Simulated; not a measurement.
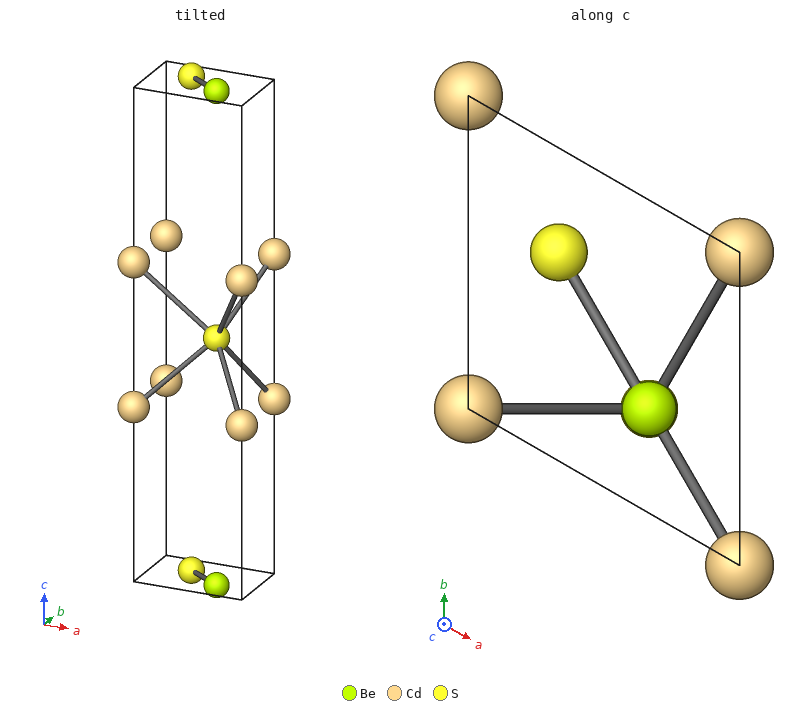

Drawn in the ball-and-stick manner and seen slightly off an axis and along the c axis. The conventional unit cell is drawn as a box. Cell: a = 3.53 Å, b = 3.53 Å, c = 12.06 Å, α = 90.00°, β = 90.00°, γ = 120.00°.

The structure was taken from a structure type filled with these elements by a generator (whether the compound takes this form wasn't checked). Earlier steps of the study may have refined or changed the cell and positions. It went into a calculation with the program.

Question: Describe the crystal.

Answer: The solid is BeCd₂S₂. Space group: P-6m2 (No. 187). Lattice: primitive hexagonal. Content of the cell: 1 Be, 2 Cd, 2 S (Z = 1). Each Be atom has three S in a trigonal planar arrangement at about 2.0 Å around it. Cd sits among three S in a trigonal pyramidal arrangement at about 2.7 Å. S takes two kinds of site: 1f with six Cd in a trigonal prismatic arrangement at about 2.7 Å; 1c with three Be in a trigonal planar arrangement at about 2.0 Å. The bonds build BeS and Cd2S layers parallel to (001).

Method used: DFT PBE, scalar-relativistic, plane waves, PAW. It ran with a kinetic-energy cutoff of 420 eV, the zone sampled with 12×12×4 points, Gaussian smearing of 0.1 eV, no spin polarisation.

Question: Classify it as metallic or gapped, with the value.

Answer: A metal: bands cross the Fermi level.

Question: What does a Bader analysis give?

Answer: Be +1.64 e; Cd +0.42 e; S -1.66 to -0.83 e.

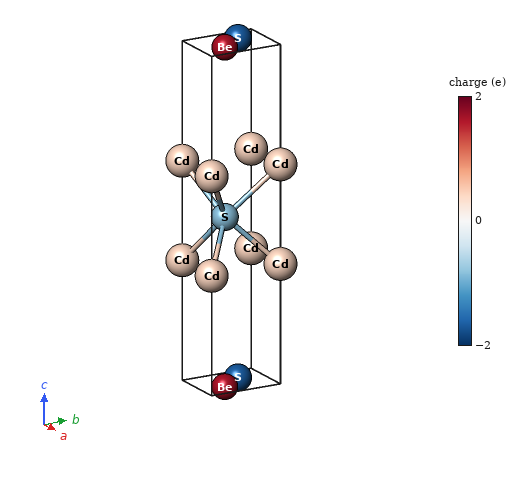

The atoms coloured by those charges. The run's cell of 5 atoms is drawn.

Question: Do the forces and the stress vanish for this geometry?

Answer: Yes. All forces vanish to within 0.01 eV/Å. The pressure is 0.0 GPa, close to zero.

Timing: the PBE single point behind this (5 atoms in its input) took 1.9 min of wall time on one thread of Intel Xeon Platinum 8259CL (Skylake/Cascade Lake), with a peak memory of 0.69 GiB. Launch command: `dft run input.yaml --threads 1 --pin off --max-ram 2560MiB --backend cpu --events-out ev --progress --plain --runs-dir out`. The host was shared, so the time is rough. The program was a development build.
